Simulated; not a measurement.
```xyz
8
Lattice="5.6034 0.0000 0.0000 0.0000 0.0000 -5.6034 0.0000 5.6034 0.0000" Properties=species:S:1:pos:R:3 pbc="T T T"
Ga    2.8017    0.0000   -2.8017
Ga    0.0000    2.8017   -2.8017
Ga    0.0000    0.0000    0.0000
Ga    2.8017    2.8017    0.0000
As    4.2025    1.4008   -4.2025
As    1.4008    4.2025   -4.2025
As    1.4008    1.4008   -1.4008
As    4.2025    4.2025   -1.4008
```

Space group F-43m; a structure from a database of computed crystals, not necessarily the ambient phase.

Level of theory: DFT LDA, scalar-relativistic, plane waves, PAW.

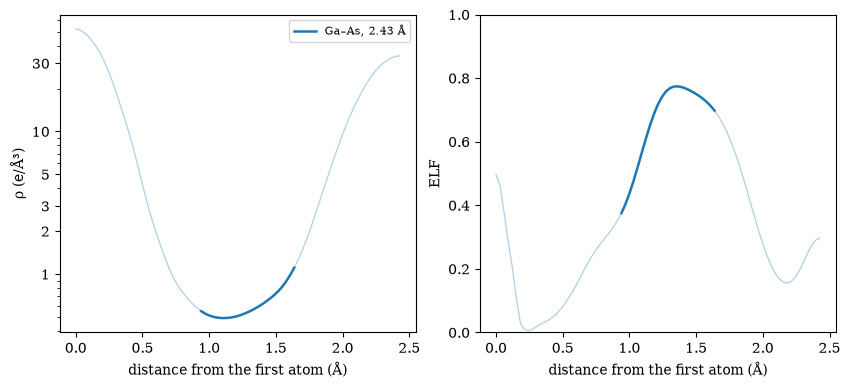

GaAs. Valence charge density (pseudo) and electron localisation function along straight lines between neighbouring atoms. Thin, pale parts lie inside the atomic spheres.

Core electrons are frozen (PAW), and the valence fields are smoothed inside the atomic spheres.

**What can be read from the curves?**

Ga–As (2.43 Å): the density is about 0.51 e/Å³ at the midpoint; the ELF peaks at about 0.75 between the atoms (localised, covalent bonding).

The LDA cell relaxation behind this (2 atoms in its input) took 4.4 s on 4 threads of Intel Xeon at 2.7 GHz, with a peak memory of 0.44 GiB. The command was `dft run input.yaml --threads 4 --pin off --max-ram 8192MiB --backend cpu --events-out ev --progress --plain --runs-dir out`. The host was shared, so the time is rough. The program was a development build.
